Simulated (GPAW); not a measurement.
# Ge K-edge XANES of Ca3GeO (Pm-3m), part 2 of 3

How does the Ge K edge of Ca3GeO (Pm-3m) move when the bonds are compressed or stretched?

GPAW 26.7.0; X-ray absorption from dipole matrix elements to empty bands, plane-wave PAW LDA.

So far. Step 2 (The field without a hole): The mesh shows no gap, so the system is treated as a metal and the core electron is put at the Fermi level (neutral cell).

## 4. Spectrum with XCH, Ge atom 1

The holes are 6.7 Å apart. In GPAW the data set carries the hole's charge, so charge=0 means a charged cell and charge=-1 a neutral one. The excited electron is kept in the cell, where it fills the lowest empty states and screens the hole. After the field has converged, empty bands are computed with the density fixed and the dipole matrix elements are summed.

The absorber has 12 Ca at 3.34 Å (cuboctahedral, site symmetry m-3m).

File xas.py:

```python
import numpy as np
from ase import Atoms
from ase.parallel import parprint, paropen
from gpaw import GPAW, PW, FermiDirac, Mixer, MixerDif, setup_paths
from gpaw.test import gen
setup_paths.insert(0, '.')
gen('Ge', name='fch1s', xcname='LDA', corehole=(1, 0, 1), write_xml=True)
from gpaw.mpi import world
world.barrier()

atoms = Atoms('Ge2Ca6O2',
    cell=[[4.728, 0, 4.728],
     [0, 4.728, 4.728],
     [-4.728, 0, 4.728]],
    scaled_positions=[[0, 0, 0],
     [0.5, 0, 0.5],
     [0.5, 0, 0],
     [0, 0, 0.5],
     [0, 0.5, 0],
     [0.5, 0.5, 0.5],
     [0, 0.5, 0.5],
     [0.5, 0.5, 0],
     [0.25, 0.5, 0.75],
     [0.75, 0.5, 0.25]],
    pbc=True)
atoms.calc = calc = GPAW(legacy_gpaw=True, mode=PW(500), xc='LDA', setups={0: 'fch1s'},
    kpts={'size': (4, 4, 4), 'gamma': True}, occupations=FermiDirac(0.1),
    charge=-1, mixer=Mixer(0.1, 5, 50), maxiter=150,
    convergence={'density': 0.0001}, txt='scf.txt')
energy = atoms.get_potential_energy() + calc.get_reference_energy()
ef = calc.get_fermi_level()
out = dict(energy=energy, fermi=ef, forces=atoms.get_forces().tolist())
parprint(f'all-electron energy {energy:.4f} eV, Fermi level {ef:.4f} eV')
ev = np.array([[calc.get_eigenvalues(k, s) for k in range(len(calc.get_ibz_k_points()))] for s in range(calc.get_number_of_spins())])
out['homo'], out['lumo'], out['counts'] = ev[ev < ef].max(), ev[ev > ef].min(), sorted(set((ev < ef).sum((0, 2)).tolist()))
out['filled'] = (ev[:, 0] < ef).sum(1).tolist()

from ase.units import Ha
from gpaw.xas import dipole_matrix_elements
nb = int(calc.get_number_of_electrons() / 2) + 128
top, nb = nb, nb + 8 + nb // 12
nscf = calc.fixed_density(kpts={'size': (4, 4, 4), 'gamma': True}, nbands=nb,
    convergence={'bands': top, 'eigenstates': 1e-5}, maxiter=60, txt='nscf.txt')
cell = atoms.cell.array
ops = [cell.T @ U.T @ np.linalg.inv(cell.T) for U in nscf.wfs.kd.symmetry.op_scc]
E = np.arange(-6, 34, 0.1)
fwhm = np.interp(E, [4, 25], [1.96, 3.5])
Y, X, zero, highest = 0, 0, 1e9, 1e9
for spin in range(nscf.get_number_of_spins()):
    wfs = nscf.wfs
    A = dipole_matrix_elements(wfs.setups[0])
    eps = np.zeros((wfs.kd.nibzkpts, nb))
    d = np.zeros((3, A.shape[1], wfs.kd.nibzkpts, nb), complex)
    for kpt in wfs.kpt_u:
        if kpt.s == spin and 0 in kpt.P_ani:
            eps[kpt.k] = kpt.eps_n * Ha
            d[:, :, kpt.k] = (kpt.weight * wfs.nspins / 2) ** 0.5 * np.inner(A, kpt.P_ani[0])
    world.sum(eps)
    world.sum(d)
    T = np.einsum('amkn,bmkn->abkn', d, d.conj()).real
    T = sum(np.einsum('ai,ijkn,bj->abkn', R, T, R) for R in ops) / len(ops)
    empty = eps > ef
    zero, highest = min(zero, eps[empty].min()), min(highest, eps[:, top - 1].min())
    lines = [(eps, T, empty)] if spin == 0 else lines + [(eps, T, empty)]
for eps, T, empty in lines:
    f = np.einsum('aakn->akn', T).reshape(3, -1)
    x = eps.ravel() - zero
    w = np.interp(x, E, fwhm) / 2.35482
    g = np.exp(-0.5 * ((E[:, None] - x) / w) ** 2) / (w * (2 * np.pi) ** 0.5)
    Y = Y + (f * empty.ravel()) @ g.T
    X = X + (f * ~empty.ravel()) @ g.T
out.update(E=E.round(2).tolist(), xas=Y.tolist(), xes=X.tolist(), zero=zero, valid=highest - zero, nk=len(eps), nb=nb)
for i in range(0, len(E), 10):
    parprint(f'{E[i]:7.2f}', *(f'{v:10.3e}' for v in Y[:, i]))
import json
with paropen('out.json', 'w') as f:
    json.dump(out, f)
```

Run with:

```
$ OMP_NUM_THREADS=1 mpirun -n 2 gpaw python xas.py
```

Numbers of over 12 decimals in the logs are rounded to 6 here.

Output:

```text
Input parameters:
  charge: -1
  convergence: {density: 0.0001}
  kpts: {gamma: True,
         size: (4, 4, 4)}
  maxiter: 150
  mixer: {backend: pulay,
          beta: 0.1,
          method: separate,
          nmaxold: 5,
          weight: 50}
  mode: {ecut: 500.0,
         name: pw}
  occupations: {fixmagmom: False,
                name: fermi-dirac,
                width: 0.1}
  setups: {0: fch1s}

Initialize ...

[... PAW data sets ...]

Reference energy: -217763.541550  # eV

Spin-paired calculation

[... convergence settings ...]
Symmetries present (total): 48
  [... symmetry matrices ...]

64 k-points: 4 x 4 x 4 Monkhorst-Pack grid + [1/8,1/8,1/8]
8 k-points in the irreducible part of the Brillouin zone
       k-points in crystal coordinates                weights
   0:     0.00000000    0.00000000    0.00000000          1/64
   1:     0.25000000    0.25000000    0.00000000          8/64
   2:     0.25000000    0.25000000    0.25000000          6/64
   3:     0.50000000    0.25000000    0.00000000         12/64
   4:     0.50000000    0.25000000    0.50000000          6/64
   5:     0.50000000    0.50000000    0.00000000          4/64
   6:     0.50000000    0.50000000    0.25000000         24/64
   7:     0.50000000    0.50000000    0.50000000          3/64

Wave functions: Plane wave expansion
  Cutoff energy: 500.000 eV
  Number of coefficients (min, max): 5329, 5410
  Pulay-stress correction: 0.000000 eV/Ang^3 (de/decut=0.000000)
  Using FFTW library
  Wavefunction extrapolation:
    Improved wavefunction reuse through dual PAW basis

Occupation numbers: Fermi-Dirac:
  width: 0.1000  # eV

Eigensolver
   Davidson(niter=2)

Densities:
  Coarse grid: 35*35*35 grid
  Fine grid: 70*70*70 grid
  Total Charge: 0.000000

Density mixing:
  Method: separate
  Backend: pulay
  Linear mixing parameter: 0.1
  old densities: 5
  Width of damping distribution: 1.1
  Damping of long wavelength oscillations: 50

[... Hamiltonian set-up ...]
Number of atoms: 10
Number of atomic orbitals: 46
Number of bands in calculation: 46
Number of valence electrons: 81
Bands to converge: occupied

... initialized

Initializing position-dependent things.

Density initialized from atomic densities
Creating initial wave functions:
  46 bands from LCAO basis set

         O    Ca    O

         Ca         Ca
             Ge

              Ca
       Ca         Ca

             Ge

Atomic positions and initial magnetic moments

Positions:
   0 Ge     0.000000    0.000000    0.000000    ( 0.0000,  0.0000,  0.0000)
   1 Ge     0.000000    0.000000    4.728000    ( 0.0000,  0.0000,  0.0000)
   2 Ca     2.364000    0.000000    2.364000    ( 0.0000,  0.0000,  0.0000)
   3 Ca    -2.364000    0.000000    2.364000    ( 0.0000,  0.0000,  0.0000)
   4 Ca     0.000000    2.364000    2.364000    ( 0.0000,  0.0000,  0.0000)
   5 Ca     0.000000    2.364000    7.092000    ( 0.0000,  0.0000,  0.0000)
   6 Ca    -2.364000    2.364000    4.728000    ( 0.0000,  0.0000,  0.0000)
   7 Ca     2.364000    2.364000    4.728000    ( 0.0000,  0.0000,  0.0000)
   8 O     -2.364000    2.364000    7.092000    ( 0.0000,  0.0000,  0.0000)
   9 O      2.364000    2.364000    7.092000    ( 0.0000,  0.0000,  0.0000)

Unit cell:
           periodic     x           y           z      points  spacing
  1. axis:    yes    4.728000    0.000000    4.728000    35     0.1560
  2. axis:    yes    0.000000    4.728000    4.728000    35     0.1351
  3. axis:    yes   -4.728000    0.000000    4.728000    35     0.1560

  Lengths:   6.686402   6.686402   6.686402
  Angles:   60.000000  90.000000  60.000000

Effective grid spacing dv^(1/3) = 0.1702

iter:   1   -64.325463
iter:   2   -63.253208   -0.43  -1.05
iter:   3   -62.069813   -0.72  -1.17
iter:   4   -62.053071   -1.24  -1.37
iter:   5   -62.054899c  -1.90  -1.58
iter:   6   -62.063950c  -2.51  -1.87
iter:   7   -62.055809c  -2.41  -2.40
iter:   8   -62.059545c  -2.88  -2.70
iter:   9   -62.064260c  -2.97  -2.75
iter:  10   -62.067072c  -3.03  -2.79
[... 73 further cycles ...]
iter:  84   -62.095633c  -7.19  -5.97c
iter:  85   -62.095632c  -7.22  -5.92c
iter:  86   -62.095632c  -7.29  -6.01c
iter:  87   -62.095632c  -7.24  -6.27c
iter:  88   -62.095632c  -7.31  -5.91c
iter:  89   -62.095631c  -7.32  -6.31c
iter:  90   -62.095631c  -7.30  -6.22c
iter:  91   -62.095630c  -7.33  -6.32c
iter:  92   -62.095631c  -7.39  -6.42c
iter:  93   -62.095637c  -7.43c -6.62c

Converged after 93 iterations.

Dipole moment: (-0.000000, -0.000000, 0.000000) |e|*Ang

Energy contributions relative to reference atoms: (reference = -217763.541550)

Kinetic:        +40.684990
Potential:      -23.119382
External:        +0.000000
XC:             -75.828216
Entropy (-ST):   -0.112110
Local:           -3.776973
SIC:             +0.000000
--------------------------
Free energy:    -62.151692
Extrapolated:   -62.095637

Showing only first 2 kpts
 Kpt  Band  Eigenvalues  Occupancy
  0    38      5.90874    1.99997
  0    39      5.90875    1.99997
  0    40      6.21310    1.99932
  0    41      6.21319    1.99932

  1    38      5.20531    2.00000
  1    39      5.20535    2.00000
  1    40      6.91915    1.43476
[...]
Fermi level: 7.01230

No gap
No difference between direct/indirect transitions

Forces in eV/Ang:
  0 Ge    0.00000   -0.00000    0.00000
  1 Ge    0.00000    0.00000    0.00000
  2 Ca    0.00000    0.00000   -0.00000
  3 Ca    0.00000    0.00000   -0.00000
  4 Ca   -0.00000   -0.00000    0.00000
  5 Ca   -0.00000   -0.00000    0.00000
  6 Ca   -0.00000    0.00000    0.00000
  7 Ca    0.00000    0.00000   -0.00000
  8 O    -0.00000   -0.00000   -0.00000
  9 O    -0.00000   -0.00000   -0.00000
Scalar-relativistic atomic LDA calculation for Ge (Germanium, Z=32)
Core hole in 1s state (1s occupation: 1.0)
600 radial gridpoints.
|------------------------------------------------|
|------------------------------------------------|
[... the atom generator's iteration count ...]

Energy contributions:
-------------------------
Kinetic:    +1710.844898
XC:           -67.597811
Potential:  -3329.726068
-------------------------
Total:      -1686.478981

state      eigenvalue         ekin         rmax
-----------------------------------------------
1s^1.0 :  -416.103699   523.355709        0.031
2s^2.0 :   -53.782400   103.896801        0.173
2p^6.0 :   -48.117020   102.755257        0.137
3s^2.0 :    -7.160435    24.110857        0.528
3p^6.0 :    -5.251718    22.074494        0.522
3d^10.0:    -1.883494    17.161147        0.474
4s^2.0 :    -0.854104     3.249899        1.605
4p^2.0 :    -0.499182     2.192049        1.892
-----------------------------------------------
(units: Bohr and Hartree)

Generating PAW setup
Kinetic energy of the core from tauc = 1717.033517
Cutoffs:
rc(s)=1.900
rc(p)=1.900
rc(d)=1.900
rc(vbar)=1.710
rc(comp)=1.900
rc(nct)=1.900

Kinetic energy of the core states: 1699.961004
Charge: 1.0
Core electrons: 27.0
Valence electrons: 4.0
Pseudo-core charge: 1.602677
Shape function alpha=2.770
Pseudo-electron charge 5.996832
state    eigenvalue         norm
--------------------------------
4s(2) :    -0.854104     1.171742
*s    :     0.145896
4p(2) :    -0.499182     1.025335
*p    :     0.500818
*d    :     0.000000
--------------------------------

Diagonalizing with gridspacing h=0.050

state   all-electron     PAW
-------------------------------
4s:      -0.854104    -0.854489
4p:      -0.499182    -0.499521
*d:                   -0.122195
*f:                   -0.020524
-------------------------------
all-electron energy -217825.6372 eV, Fermi level 7.0123 eV
[...]
31.00  6.330e-08  6.330e-08  6.330e-08
  32.00  7.173e-08  7.173e-08  7.173e-08
  33.00  7.795e-08  7.795e-08  7.795e-08
```

It took 3.1 min on 2 MPI ranks of Intel Xeon 6975P-C (Granite Rapids), shared host; peak memory 0.43 GiB; 6.2 min of CPU time.

The Ge K spectrum, Ge atom 1, excited-electron core hole (neutral cell) (energy from the lowest empty level; intensity scaled to a mean of 1 over the first 20 eV):

```tsv
E (eV)	intensity
-2.0	0.00
-0.5	0.10
1.0	0.52
2.5	1.19
4.0	2.51
5.5	1.49
7.0	1.62
8.5	0.59
10.0	0.38
11.5	0.35
13.0	0.42
14.5	0.62
16.0	0.82
17.5	1.15
19.0	1.40
20.5	1.37
22.0	0.97
23.5	0.78
25.0	0.65
26.5	0.53
```

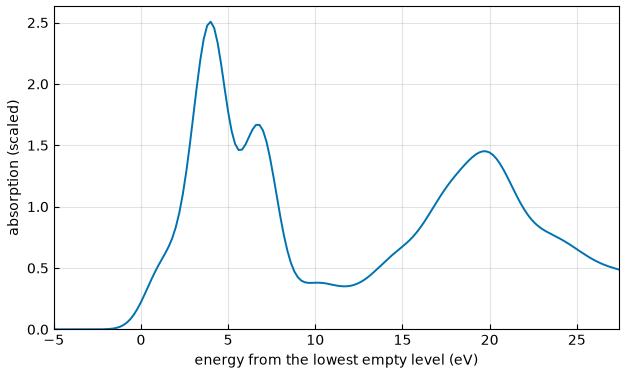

The Ge K edge, Ge atom 1, excited-electron core hole (neutral cell): main maxima at 4.0, 6.8 and 19.8 eV.

Main maxima below 26 eV (height): 4.0 eV (2.51), 6.8 eV (1.67) and 19.8 eV (1.45). A K edge sees empty p states on the absorber.

The energy difference (zero at 11116 eV) isn't read as a photon energy: for so heavy an absorber the terms left out (the hole's spin, the functional's error) amount to tens of eV or more.

## 5. Reference energy of the supercell

The cell changes for the next run, so it gets a reference energy of its own.

The cell differs from the one that the last finished run ended in (a 6.686 → 6.479 Å, b 6.686 → 6.479 Å, c 6.686 → 6.479 Å).

File scf.py:

```python
import numpy as np
from ase import Atoms
from ase.parallel import parprint, paropen
from gpaw import GPAW, PW, FermiDirac, Mixer, MixerDif, setup_paths
from gpaw.test import gen
setup_paths.insert(0, '.')
gen('Ge', name='nch1s', xcname='LDA', corehole=(1, 0, 0), write_xml=True)
from gpaw.mpi import world
world.barrier()

atoms = Atoms('Ge2Ca6O2',
    cell=[[4.58167837, 0, 4.58167837],
     [0, 4.58167837, 4.58167837],
     [-4.58167837, 0, 4.58167837]],
    scaled_positions=[[0, 0, 0],
     [0.5, 0, 0.5],
     [0.5, 0, 0],
     [0, 0, 0.5],
     [0, 0.5, 0],
     [0.5, 0.5, 0.5],
     [0, 0.5, 0.5],
     [0.5, 0.5, 0],
     [0.25, 0.5, 0.75],
     [0.75, 0.5, 0.25]],
    pbc=True)
atoms.calc = calc = GPAW(legacy_gpaw=True, mode=PW(500), xc='LDA', setups={0: 'nch1s'},
    kpts={'size': (4, 4, 4), 'gamma': True}, occupations=FermiDirac(0.1),
    charge=0, mixer=Mixer(0.1, 5, 50), maxiter=150,
    convergence={'density': 0.0001}, txt='scf.txt')
energy = atoms.get_potential_energy() + calc.get_reference_energy()
ef = calc.get_fermi_level()
out = dict(energy=energy, fermi=ef, forces=atoms.get_forces().tolist())
parprint(f'all-electron energy {energy:.4f} eV, Fermi level {ef:.4f} eV')
ev = np.array([[calc.get_eigenvalues(k, s) for k in range(len(calc.get_ibz_k_points()))] for s in range(calc.get_number_of_spins())])
out['homo'], out['lumo'], out['counts'] = ev[ev < ef].max(), ev[ev > ef].min(), sorted(set((ev < ef).sum((0, 2)).tolist()))
out['filled'] = (ev[:, 0] < ef).sum(1).tolist()
import json
with paropen('out.json', 'w') as f:
    json.dump(out, f)
```

Run with:

```
$ OMP_NUM_THREADS=1 mpirun -n 2 gpaw python scf.py
```

Output:

```text
Input parameters:
  convergence: {density: 0.0001}
  kpts: {gamma: True,
         size: (4, 4, 4)}
  maxiter: 150
  mixer: {backend: pulay,
          beta: 0.1,
          method: separate,
          nmaxold: 5,
          weight: 50}
  mode: {ecut: 500.0,
         name: pw}
  occupations: {fixmagmom: False,
                name: fermi-dirac,
                width: 0.1}
  setups: {0: nch1s}

Initialize ...

[...]
4s(2) :    -0.438785     1.111852
*s    :     0.561215
4p(2) :    -0.148734     1.010717
*p    :     0.851266
*d    :     0.000000
--------------------------------

Diagonalizing with gridspacing h=0.050

state   all-electron     PAW
-------------------------------
4s:      -0.438785    -0.439067
4p:      -0.148734    -0.148919
*d:                    0.033272
*f:                    0.068661
-------------------------------
all-electron energy -228942.2476 eV, Fermi level 7.0509 eV
[key lines of the parts left out:]
Converged after 24 iterations.
Dipole moment: (-0.000000, -0.000000, -0.000000) |e|*Ang
Free energy:    -52.325490
Fermi level: 7.05091
```

Run time: 37 s. Hardware: 2 MPI ranks; peak memory 0.28 GiB.

Reference energy: -228942.248 eV with the cores included.

## 6. Spectrum with XCH, Ge atom 1

Shorter bonds are expected to push antibonding states and scattering resonances up, and longer ones down; the cell is scaled to test that.

Changed against the first core-hole run: volume scale from 1 to 0.91.

xas.py, as its differences from that of step 4:

```diff
@@ -11,5 +11,5 @@
 atoms = Atoms('Ge2Ca6O2',
-    cell=[[4.728, 0, 4.728],
-     [0, 4.728, 4.728],
-     [-4.728, 0, 4.728]],
+    cell=[[4.58167837, 0, 4.58167837],
+     [0, 4.58167837, 4.58167837],
+     [-4.58167837, 0, 4.58167837]],
     scaled_positions=[[0, 0, 0],
@@ -39,3 +39,3 @@
 from gpaw.xas import dipole_matrix_elements
-nb = int(calc.get_number_of_electrons() / 2) + 128
+nb = int(calc.get_number_of_electrons() / 2) + 117
 top, nb = nb, nb + 8 + nb // 12
```

Run with:

```
$ OMP_NUM_THREADS=1 mpirun -n 2 gpaw python xas.py
```

Output:

```text
Input parameters:
  charge: -1
  convergence: {density: 0.0001}
  kpts: {gamma: True,
         size: (4, 4, 4)}
  maxiter: 150
  mixer: {backend: pulay,
          beta: 0.1,
          method: separate,
          nmaxold: 5,
          weight: 50}
  mode: {ecut: 500.0,
         name: pw}
  occupations: {fixmagmom: False,
                name: fermi-dirac,
                width: 0.1}
  setups: {0: fch1s}

Initialize ...

[...]
*p    :     0.500818
*d    :     0.000000
--------------------------------

Diagonalizing with gridspacing h=0.050

state   all-electron     PAW
-------------------------------
4s:      -0.854104    -0.854489
4p:      -0.499182    -0.499521
*d:                   -0.122195
*f:                   -0.020524
-------------------------------
all-electron energy -217825.9189 eV, Fermi level 7.8229 eV
[...]
32.00  5.238e-08  5.238e-08  5.238e-08
  33.00  4.782e-08  4.782e-08  4.782e-08
[key lines of the parts left out:]
Converged after 69 iterations.
Dipole moment: (0.000000, -0.000000, 0.000000) |e|*Ang
Free energy:    -62.424656
Fermi level: 7.82290
```

Elapsed: 2.2 min, on 2 MPI ranks; peak memory 0.41 GiB.

```tsv
E (eV)	first run	this run
-2.0	0.00	0.00
-1.0	0.04	0.03
0.0	0.22	0.19
1.0	0.52	0.45
2.0	0.83	0.63
3.0	1.73	1.19
4.0	2.51	2.34
5.0	1.77	2.39
6.0	1.51	1.48
7.0	1.62	1.62
8.0	0.91	1.69
9.0	0.42	0.94
10.0	0.38	0.49
11.0	0.36	0.45
12.0	0.35	0.41
13.0	0.42	0.37
14.0	0.55	0.41
15.0	0.67	0.53
16.0	0.82	0.66
17.0	1.05	0.81
18.0	1.25	1.03
19.0	1.40	1.25
20.0	1.44	1.43
21.0	1.25	1.56
22.0	0.97	1.49
23.0	0.82	1.22
24.0	0.74	0.97
25.0	0.65	0.87
26.0	0.56	0.80
27.0	0.50	0.71
```

Against the first run the r.m.s. difference is 28 %. A shift of +0.8 eV leaves 14 %. The highest intensity below 24 eV goes from 4.0 eV (2.51) to 4.6 eV (2.60).

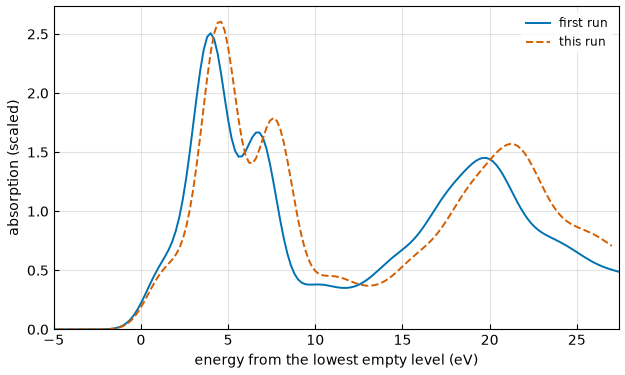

The effect of the change (volume scale from 1 to 0.91).

The photon energy of the zero moves by -0.11 eV.

## 7. Supercell without a hole, the energy reference

The cell changes for the next run, so it gets a reference energy of its own.

The cell differs from the one that the last finished run ended in (a 6.479 → 6.619 Å, b 6.479 → 6.619 Å, c 6.479 → 6.619 Å).

scf.py, as its differences from that of step 5:

```diff
@@ -11,5 +11,5 @@
 atoms = Atoms('Ge2Ca6O2',
-    cell=[[4.58167837, 0, 4.58167837],
-     [0, 4.58167837, 4.58167837],
-     [-4.58167837, 0, 4.58167837]],
+    cell=[[4.68023916, 0, 4.68023916],
+     [0, 4.68023916, 4.68023916],
+     [-4.68023916, 0, 4.68023916]],
     scaled_positions=[[0, 0, 0],
```

Run with:

```
$ OMP_NUM_THREADS=1 mpirun -n 2 gpaw python scf.py
```

Output:

```text
Input parameters:
  convergence: {density: 0.0001}
  kpts: {gamma: True,
         size: (4, 4, 4)}
  maxiter: 150
  mixer: {backend: pulay,
          beta: 0.1,
          method: separate,
          nmaxold: 5,
          weight: 50}
  mode: {ecut: 500.0,
         name: pw}
  occupations: {fixmagmom: False,
                name: fermi-dirac,
                width: 0.1}
  setups: {0: nch1s}

Initialize ...

[...]
4s(2) :    -0.438785     1.111852
*s    :     0.561215
4p(2) :    -0.148734     1.010717
*p    :     0.851266
*d    :     0.000000
--------------------------------

Diagonalizing with gridspacing h=0.050

state   all-electron     PAW
-------------------------------
4s:      -0.438785    -0.439067
4p:      -0.148734    -0.148919
*d:                    0.033272
*f:                    0.068661
-------------------------------
all-electron energy -228942.2129 eV, Fermi level 6.4972 eV
[key lines of the parts left out:]
Converged after 21 iterations.
Dipole moment: (0.000000, -0.000000, -0.000000) |e|*Ang
Free energy:    -52.291012
Fermi level: 6.49715
```

The job ended after 30 s (2 MPI ranks; peak memory 0.28 GiB; 60 s of CPU time).

Reference energy: -228942.213 eV with the cores included.

(Continued in part 3 of 3.)

[Banner, clock and machine lines of the logs are left out without a mark of their own.]

[Logs are printed without paths, hosts, clocks, repeated set-up lines and the standing remarks that a program may print on its own settings, such as how far it seeks lower states.]

[Hosts, paths, dates, database ids (printed as entryN), source tags and the programs' standing remarks are cut or masked in the printed files.]

[Lists of maxima count a maximum above −3 eV only where it reaches 4 % of the highest in the window and stands out from its surroundings by 2 % of it (1.5 % where it reaches 55 %); shoulders and weaker maxima are passed over, and of the rest the first, up to two pre-edge ones and the few strongest are named.]
